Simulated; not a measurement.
# CaO (Lime, Fm-3m): zone-centre modes under pressure

Wanted: Grüneisen parameters and pressure coefficients of the modes of CaO (Lime, Fm-3m).

Calculated with an electronic-structure code; DFT PBE, scalar-relativistic, plane waves, PAW; PAW set soft_1.

## Step 1: Starting point

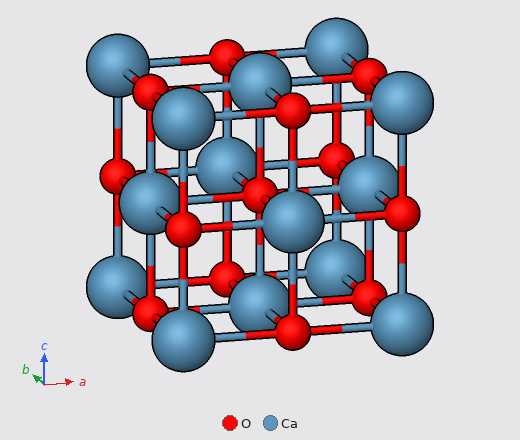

Start, viewed slightly off an axis; oxygen red, calcium blue. This picture shows the conventional cell, with its axes. Some periodic images of atoms are drawn too.

Structure file:

```cif
data_structure
_symmetry_space_group_name_H-M 'Fm-3m'
_symmetry_Int_Tables_number 225
_cell_length_a 4.8130
_cell_length_b 4.8130
_cell_length_c 4.8130
_cell_angle_alpha 90.000
_cell_angle_beta 90.000
_cell_angle_gamma 90.000
_cell_volume 111.49
loop_
_atom_site_label
_atom_site_type_symbol
_atom_site_symmetry_multiplicity
_atom_site_Wyckoff_symbol
_atom_site_fract_x
_atom_site_fract_y
_atom_site_fract_z
_atom_site_occupancy
O1 O 4 b 0.50000 0.00000 0.00000 1
Ca1 Ca 4 a 0.00000 0.00000 0.00000 1
```

## Step 2: Bringing the structure to rest

Harmonic phonons are second derivatives at a point where the forces vanish, and they are wanted at zero stress, so atoms and cell are relaxed first.

File input.yaml:

```yaml
crystal:
  lattice:
    - [0.0, 2.4065, 2.4065]
    - [2.4065, 0.0, 2.4065]
    - [2.4065, 2.4065, 0.0]
  atoms:
    - { symbol: O, position: [0.5, 0.5, 0.5] }
    - { symbol: Ca, position: [0.0, 0.0, 0.0] }
kpoints:
  mp_grid: { grid: [8, 8, 8] }
hamiltonian:
  xc: pbe
  pseudopotentials: { kind: paw, paw: { folder: soft_1 } }
scf:
  occupations: { method: gaussian, width: 0.02 }
output:
  forces: true
  stress: true
  eigenvalues: true
relax:
  adjacent_minimum: "off"
  f_tol: 0.005
  max_steps: 80
  cell: { stress_tol: 0.05 }
```

Launch:

```sh
> dft run input.yaml --threads 4 --pin off --max-ram 10240MiB --backend cpu --events-out ev --progress --plain --runs-dir out
```

Numbers of over 12 decimals in the logs are rounded to 6 here.

Output:

```text
Engine: dft, aarch64-unknown-linux-gnu
Pseudopotentials: kind: paw
Pseudopotential: O, paw, valence charge 6, recommended cutoff 420 eV (normal), soft_1/O.paw
Pseudopotential: Ca, paw, valence charge 10, recommended cutoff 420 eV (normal), soft_1/Ca.paw
Functional definition: PBE
  parameter kappa = 0.804
  parameter beta = 0.066725
  exchange = pbe_x(kappa = kappa, mu = beta*pi^2/3)
  correlation = pbe_c(beta = beta)
Crystal: 2 atoms, lattice volume = 27.873 Å³
Basis set: ecut = 420 eV, 537 PW (Γ), exchange–correlation on 48×48×48 points (8 copies of the dense FFT grid, shifted against one another)
Bands: 12, of which v1, the nominal top of the filled ones, is band 8 counted from 1 (7 counted from 0)
Symmetry: 48 space group operations
Space group: Fm-3m (ITA 225), of the structure as read, at distance tolerance 3.0e-5 Å
k-points: 29 of 512
Non-local potential: O, projectors of the file, l = 0: 2, l = 1: 2, l = 2: 1
Non-local potential: Ca, projectors of the file, l = 0: 3, l = 1: 2, l = 2: 2
PAW form: soft (Blöchl's): semilocal exchange-correlation on the pseudo side does not see the compensation charge
PAW one-centre angular grid: O, 110 points (default); XC on 64 Gauss nodes
PAW one-centre angular grid: Ca, 110 points (default); XC on 64 Gauss nodes
Initial density: superposition of atomic densities (chi_scale 0.1, normalization cell, long waves kept (reshape's long-wave potential 0.00 eV rms))
Initial wavefunctions: pseudopotential atomic-orbital guess
Functional: x = pbe(κ = 0.804, μ = 0.219515), c = pbe(β = 0.066725)
SCF iter   1: F=—  HF=-2388.328897 eV  |F-HF|=—  |Δ(HF+E_count)|=         —  Δρ=1.02e-1  dr2=2.66e0  ethr=3.10e-3  ⟨swp⟩=7.3  Hψ=2436  notcnv=0
preconditioner: auto → none  [insulator: Δε(μ)=1.981 eV  Ē_g=17.581 eV  σ=0.020 eV  W_gap=1.00  n_scr=8 (ndim 8)  ℏωp=26.3 eV  f_vac=0.000  D(μ)=0.00/eV (n_scr^D=0)  ε∞_Penn≈3.2]
SCF iter   2: F=—  HF=-2387.691540 eV  |F-HF|=—  |Δ(HF+E_count)|=   6.37e-1  Δρ=2.12e-2  dr2=1.23e-1  ethr=3.10e-3  ⟨swp⟩=2.7  Hψ=957  notcnv=0
SCF iter   3: F=—  HF=-2387.710838 eV  |F-HF|=—  |Δ(HF+E_count)|=   1.93e-2  Δρ=1.03e-2  dr2=2.61e-2  ethr=7.68e-4  ⟨swp⟩=2.0  Hψ=448  notcnv=0
SCF iter   4: F=—  HF=-2387.727382 eV  |F-HF|=—  |Δ(HF+E_count)|=   1.65e-2  Δρ=7.56e-4  dr2=1.40e-4  ethr=1.63e-4  ⟨swp⟩=2.0  Hψ=552  notcnv=0
SCF iter   5: F=—  HF=-2387.727489 eV  |F-HF|=—  |Δ(HF+E_count)|=   1.07e-4  Δρ=1.79e-4  dr2=4.27e-6  ethr=8.73e-7  ⟨swp⟩=2.1  Hψ=695  notcnv=0
SCF iter   6: F=—  HF=-2387.727508 eV  |F-HF|=—  |Δ(HF+E_count)|=   1.88e-5  Δρ=2.62e-5  dr2=1.20e-7  ethr=2.67e-8  ⟨swp⟩=2.6  Hψ=545  notcnv=0
SCF iter   7: F=-2387.727508 eV  HF=-2387.727508 eV  |F-HF|=3.44e-10  |Δ(HF+E_count)|=   2.19e-8  Δρ=9.66e-7  dr2=1.34e-10  ethr=6.25e-10  ⟨swp⟩=4.9  Hψ=1513  notcnv=0
SCF 1 converged in 7 iterations: F = -2387.727508 eV  dr2 = 1.34e-10
  greatest PAW one-centre occupation: 0.995 electrons in one spin orbital (limit 2), on the Ca atom at site 1 (counted from 0), in its partial waves of l = 0
relax step   1: F+E_penalty+E_count = -2387.72750798 eV  Δ(F+E_penalty+E_count) = +0.000e0 eV  max|allowed force component| = 5.601e-29 eV/Å  Δτ_max = 0.0000 Å  P = +1.191 GPa  Ω = 27.873 Å³  (7 SCF iters, dr2 threshold 1.00e-7 eV, accepted)
Crystal: 2 atoms, lattice volume = 28.231 Å³
Initial density: handed on by an earlier stage of this run
Initial wavefunctions: those handed on with the density
iter 1 solved again at ethr=6.37e-7 eV; its pass at ethr=3.10e-3 eV (dr2=1.02e-4 eV) is discarded
SCF iter   1: F=—  HF=-2387.728049 eV  |F-HF|=—  |Δ(HF+E_count)|=         —  Δρ=6.18e-4  dr2=9.17e-5  ethr=6.37e-7  ⟨swp⟩=2.0  Hψ=2496  notcnv=0
preconditioner: auto → none  [insulator: Δε(μ)=3.664 eV  Ē_g=18.048 eV  σ=0.020 eV  W_gap=1.00  n_scr=8 (ndim 8)  ℏωp=26.1 eV  f_vac=0.000  D(μ)=0.00/eV (n_scr^D=0)  ε∞_Penn≈3.1]
SCF iter   2: F=—  HF=-2387.728066 eV  |F-HF|=—  |Δ(HF+E_count)|=   1.71e-5  Δρ=2.47e-4  dr2=1.27e-5  ethr=5.73e-7  ⟨swp⟩=2.3  Hψ=574  notcnv=0
SCF iter   3: F=—  HF=-2387.728076 eV  |F-HF|=—  |Δ(HF+E_count)|=   1.01e-5  Δρ=1.33e-4  dr2=4.37e-6  ethr=7.94e-8  ⟨swp⟩=2.9  Hψ=575  notcnv=0
SCF iter   4: F=—  HF=-2387.728077 eV  |F-HF|=—  |Δ(HF+E_count)|=   8.08e-7  Δρ=9.57e-5  dr2=1.97e-6  ethr=2.73e-8  ⟨swp⟩=2.0  Hψ=464  notcnv=0
SCF iter   5: F=—  HF=-2387.728077 eV  |F-HF|=—  |Δ(HF+E_count)|=   1.99e-7  Δρ=3.58e-5  dr2=2.65e-7  ethr=1.23e-8  ⟨swp⟩=1.9  Hψ=390  notcnv=0
SCF iter   6: F=-2387.728077 eV  HF=-2387.728077 eV  |F-HF|=6.91e-9  |Δ(HF+E_count)|=   1.05e-8  Δρ=6.95e-6  dr2=9.93e-9  ethr=1.25e-9  ⟨swp⟩=4.0  Hψ=1008  notcnv=0
SCF 2 converged in 6 iterations: F = -2387.728077 eV  dr2 = 9.93e-9
relax step   2: F+E_penalty+E_count = -2387.72807672 eV  Δ(F+E_penalty+E_count) = -5.687e-4 eV  max|allowed force component| = 5.259e-29 eV/Å  Δτ_max = 0.0000 Å  P = -0.222 GPa  Ω = 28.231 Å³  energy of the carried Pulay correction = -4.983e-4 eV  (6 SCF iters, dr2 threshold 2.00e-7 eV, accepted)
Crystal: 2 atoms, lattice volume = 28.175 Å³
iter 1 solved again at ethr=1.54e-8 eV; its pass at ethr=3.10e-3 eV (dr2=2.47e-6 eV) is discarded
SCF iter   1: F=—  HF=-2387.728175 eV  |F-HF|=—  |Δ(HF+E_count)|=         —  Δρ=9.91e-5  dr2=2.25e-6  ethr=1.54e-8  ⟨swp⟩=2.0  Hψ=2415  notcnv=0
preconditioner: auto → none  [insulator: Δε(μ)=3.657 eV  Ē_g=18.054 eV  σ=0.020 eV  W_gap=1.00  n_scr=8 (ndim 8)  ℏωp=26.2 eV  f_vac=0.000  D(μ)=0.00/eV (n_scr^D=0)  ε∞_Penn≈3.1]
SCF iter   2: F=—  HF=-2387.728195 eV  |F-HF|=—  |Δ(HF+E_count)|=   2.02e-5  Δρ=3.79e-5  dr2=3.08e-7  ethr=1.41e-8  ⟨swp⟩=2.0  Hψ=543  notcnv=0
SCF iter   3: F=—  HF=-2387.728195 eV  |F-HF|=—  |Δ(HF+E_count)|=   2.34e-7  Δρ=2.83e-5  dr2=1.96e-7  ethr=7.70e-10  ⟨swp⟩=5.0  Hψ=1531  notcnv=0
SCF iter   4: F=-2387.728195 eV  HF=-2387.728195 eV  |F-HF|=4.21e-9  |Δ(HF+E_count)|=   1.00e-8  Δρ=1.06e-5  dr2=2.02e-8  ethr=7.70e-10  ⟨swp⟩=2.0  Hψ=1151  notcnv=0
SCF 3 converged in 4 iterations: F = -2387.728195 eV  dr2 = 2.02e-8
relax step   3: F+E_penalty+E_count = -2387.72819531 eV  Δ(F+E_penalty+E_count) = -1.186e-4 eV  max|allowed force component| = 7.001e-30 eV/Å  Δτ_max = 0.0000 Å  P = -0.003 GPa  Ω = 28.175 Å³  energy of the carried Pulay correction = -4.196e-4 eV  (4 SCF iters, dr2 threshold 1.23e-7 eV, accepted)
Initial wavefunctions: pseudopotential atomic-orbital guess (no wavefunctions were taken with the density)
iter 1 solved again at ethr=3.31e-6 eV; its pass at ethr=3.10e-3 eV (dr2=5.29e-4 eV) is discarded
SCF iter   1: F=—  HF=-2387.728532 eV  |F-HF|=—  |Δ(HF+E_count)|=         —  Δρ=8.86e-5  dr2=1.16e-7  ethr=3.31e-6  ⟨swp⟩=2.5  Hψ=3232  notcnv=0
eigensolver tolerance schedule: the retry pair's looser diagonalisation over-reported the residual by 4579.03 of it (diagonalisation noise at an unbounded share of the residual, at the tolerance the schedule requests for it); recorded, not acted on — ethr = c·dr2/N_el stays at c = 1.0e-1
SCF iter   2: F=—  HF=-2387.728570 eV  |F-HF|=—  |Δ(HF+E_count)|=   3.73e-5  Δρ=4.38e-5  dr2=3.09e-8  ethr=7.22e-10  ⟨swp⟩=2.1  Hψ=586  notcnv=0
SCF iter   3: F=—  HF=-2387.728575 eV  |F-HF|=—  |Δ(HF+E_count)|=   5.42e-6  Δρ=1.32e-5  dr2=3.84e-8  ethr=1.93e-10  ⟨swp⟩=2.0  Hψ=449  notcnv=0
SCF iter   4: F=—  HF=-2387.728575 eV  |F-HF|=—  |Δ(HF+E_count)|=   4.11e-8  Δρ=2.12e-6  dr2=4.65e-10  ethr=1.93e-10  ⟨swp⟩=2.0  Hψ=451  notcnv=0
SCF iter   5: F=-2387.728575 eV  HF=-2387.728575 eV  |F-HF|=3.27e-11  |Δ(HF+E_count)|=   3.22e-9  Δρ=3.15e-7  dr2=1.89e-11  ethr=1.00e-12  ⟨swp⟩=4.0  Hψ=1465  notcnv=0
SCF 4 converged in 5 iterations: F = -2387.728575 eV  dr2 = 1.89e-11
relax step   4: F+E_penalty+E_count = -2387.72857507 eV  Δ(F+E_penalty+E_count) = -3.798e-4 eV  max|allowed force component| = 7.691e-30 eV/Å  Δτ_max = 0.0000 Å  P = +0.029 GPa  Ω = 28.175 Å³  stress off target by 2.94e-2 GPa  SCF on the basis re-selected at this cell (its energy is not comparable with the rows above)  (5 SCF iters)
basis re-selected at this cell: Δ(F+E_penalty+E_count) = -3.798e-4 eV, ΔP = +0.032 GPa vs the last step (what re-selecting the basis moved, of the pressure what is left beyond the Pulay correction that the steps carried, after the strain that the cell walked since its last selection, with what the two solves' SCF thresholds leave and, on support functions, any second-order correction that the steps lacked; it is no m [...]
SCF converged after 5 iterations
Free energy (F): -2387.728575 eV
Harris-Foulkes:  -2387.728575 eV  (|F-HF|=3.27e-11)
Internal energy: -2387.728575 eV  (E = F + TS)
E sigma→0 (E₀):  -2387.728575 eV
Fermi energy:    9.368235 eV
--- Per-component energies (eV) ---
  E_band       = -103.792189
  E_kinetic    = 425.015120
  E_local      = -899.688070  (includes V_loc(G=0)·N_el)
  E_nonlocal   = 142.388532
  E_hartree    = 298.218006
  E_xc         = -201.630066
  E_vxc        = -252.961133  (∫ρ·V_xc dr)
  E_paw        = -1027.689146  (= ΣΔE_a)
  E_vpaw       = -114.983354  (= ΣTr[D̂ρ^β])
  E_aug_tail   = 0.000746  (compensation charges beyond the density's cutoff)
  E_ewald      = -1124.343698
  E_smearing   = -0.000000  (= −TS)
  E_closure    = -0.000000  (closes the sum)
  Σ components = -2387.728575   (vs F -2387.728575, Δ=0.00e0)
--- Forces (eV/Å), atoms counted from 1 ---
  atom   1  O      0.00000000    -0.00000000    -0.00000000
  atom   2  Ca    -0.00000000     0.00000000     0.00000000
  max |Σ_I F_I| component: 1.41e-29 eV/Å
--- Stress (GPa, compression-positive) ---
        0.029366      -0.000000       0.000000
       -0.000000       0.029366      -0.000000
       -0.000000      -0.000000       0.029366
  P = ⅓ Tr σ = 0.0294 GPa (0.294 kbar)
--- Band table (eV; the first three rows and the last of 29) ---
  k-point 0: bands = [... 4 lower, -7.9482, 7.5395, 7.5395, 7.5395, 12.1495, 13.7393, 13.7393, 13.7393]
  k-point 1: bands = [... 4 lower, -7.7438, 7.0123, 7.3363, 7.3363, 12.8292, 13.6973, 13.9970, 13.9970]
  k-point 2: bands = [... 4 lower, -7.3222, 6.0294, 6.8997, 6.8997, 13.7550, 14.2812, 14.6727, 14.6727]
  k-point 28: bands = [... 4 lower, -7.3556, 6.2835, 6.4840, 6.4840, 13.8148, 13.8148, 15.8252, 16.9768]
--- Relaxed structure (3 steps of the walk, 3 accepted, 1 SCFs on fresh bases) ---
  F+E_penalty+E_count = -2387.72857507 eV   max|allowed force component| = 7.691e-30 eV/Å   (the final SCF, on the basis selected at the relaxed cell)
  cell:  # Å, volume = 28.1745 Å³
    - [0.0, 2.415139, 2.415139]
    - [2.415139, 0, 2.415139]
    - [2.415139, 2.415139, 0]
  atoms:
    - { symbol: O, position: [0.5, 0.5, 0.5] }
    - { symbol: Ca, position: [0, 0, 0] }
```

The job ended after 1.3 s (4 threads of Arm Neoverse V1, shared host; peak memory 0.28 GiB; 3.8 s of CPU time).

The steps of the relaxation:

| step | energy less that of the first step (eV) | largest force component (eV/Å) | pressure (GPa) | volume (Å³) |
| --- | --- | --- | --- | --- |
| 1 | 0.0000 | 0.0000 | 1.19 | 27.87 |
| 2 | -0.0006 | 0.0000 | -0.22 | 28.23 |
| 3 | -0.0007 | 0.0000 | 0.00 | 28.17 |
| 4* | -0.0011 | 0.0000 | 0.03 | 28.17 |

Relaxation steps marked * repeat the geometry before them on a plane-wave basis chosen anew for their cell, so energy and pressure can jump there.

The run keeps the 48 symmetry operations that it works with, so distortions that break them were not tested.

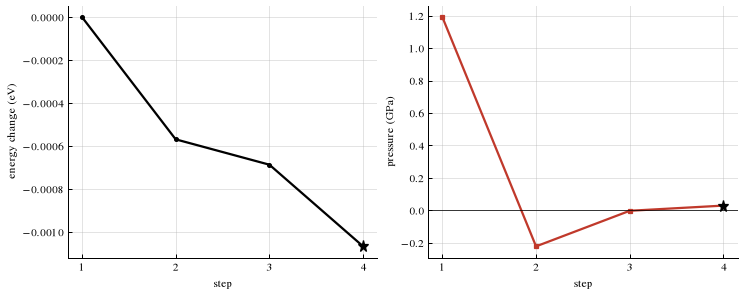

Energy and pressure along the relaxation. Stars mark steps on a basis chosen anew.

```
conventional cell, symmetrised  before  after  change
                         a (Å)   4.813  4.830  +0.4 %
                         b (Å)   4.813  4.830  +0.4 %
                         c (Å)   4.813  4.830  +0.4 %
              volume (Å³/atom)   13.94  14.09  +1.1 %
```

The relaxed structure:

```cif
data_structure
_symmetry_space_group_name_H-M 'P 1'
_symmetry_Int_Tables_number 1
_cell_length_a 3.4155
_cell_length_b 3.4155
_cell_length_c 3.4155
_cell_angle_alpha 60.000
_cell_angle_beta 60.000
_cell_angle_gamma 60.000
_cell_volume 28.17
loop_
_atom_site_label
_atom_site_type_symbol
_atom_site_fract_x
_atom_site_fract_y
_atom_site_fract_z
_atom_site_occupancy
O1 O 0.50000 0.50000 0.50000 1
Ca2 Ca 0.00000 0.00000 0.00000 1
```

This step gave:

```
pressure          : 0.02937 GPa
gap on the k-mesh : 3.658 eV
volume per atom   : 14.09 Å³
```

In this step the volume went from 13.94 to 14.09 Å³/atom.

## Step 3: Tight relaxation

Phonons need small forces and stress, so the relaxation is finished with tight tolerances on 8×8×8 k points.

input.yaml, the sections that differ from step 2:

```yaml
crystal:
  lattice:
    - [0.0, 2.4151389186, 2.4151389186]
    - [2.4151389186, 0.0, 2.4151389186]
    - [2.4151389186, 2.4151389186, 0.0]
  atoms:
    - { symbol: O, position: [0.5, 0.5, 0.5] }
    - { symbol: Ca, position: [0.0, 0.0, 0.0] }
scf:
  occupations: { method: fixed }
relax:
  adjacent_minimum: "off"
  f_tol: 0.001
  max_steps: 60
  cell: { stress_tol: 0.01 }
# kpoints, hamiltonian, output: as in step 2
```

Output:

```text
[...]
Crystal: 2 atoms, lattice volume = 28.175 Å³
Basis set: ecut = 420 eV, 537 PW (Γ), exchange–correlation on 48×48×48 points (8 copies of the dense FFT grid, shifted against one another)
Bands: 12, of which v1, the nominal top of the filled ones, is band 8 counted from 1 (7 counted from 0)
Symmetry: 48 space group operations
[...]
k-points: 29 of 512
[...]
k-point 28: bands = [... 4 lower, -7.3591, 6.2804, 6.4805, 6.4805, 13.8102, 13.8102, 15.8194, 16.9710]
--- Relaxed structure (2 steps of the walk, 2 accepted, 1 SCFs on fresh bases) ---
[...]
cell:  # Å, volume = 28.1837 Å³
    - [0, 2.415403, 2.415403]
    - [2.415403, 0, 2.415403]
    - [2.415403, 2.415403, 0]
  atoms:
    - { symbol: O, position: [0.5, 0.5, 0.5] }
    - { symbol: Ca, position: [0, 0, 0] }
[key lines of the parts left out:]
SCF converged after 7 iterations
Free energy (F): -2387.728563 eV
Fermi energy:    7.535919 eV
P = ⅓ Tr σ = -0.0053 GPa (-0.053 kbar)
```

The job ended after 0.94 s (4 threads; peak memory 0.27 GiB).

Little changed from the start: no atom moved by 0.005 Å and no cell edge by 0.1 %.

This step gave:

```yaml
pressure: -0.005299 GPa
```

The forces vanish by symmetry and the pressure is -0.005 GPa, within the tolerances set. The cell now holds 14.09 Å³/atom.

(Continued in part 2 of 3.)

[Logs are printed without paths, hosts, clocks, repeated set-up lines and the standing remarks that a program may print on its own settings, such as how far it seeks lower states.]

[Hosts, paths, dates, database ids (printed as entryN), source tags and the programs' standing remarks are cut or masked in the printed files.]
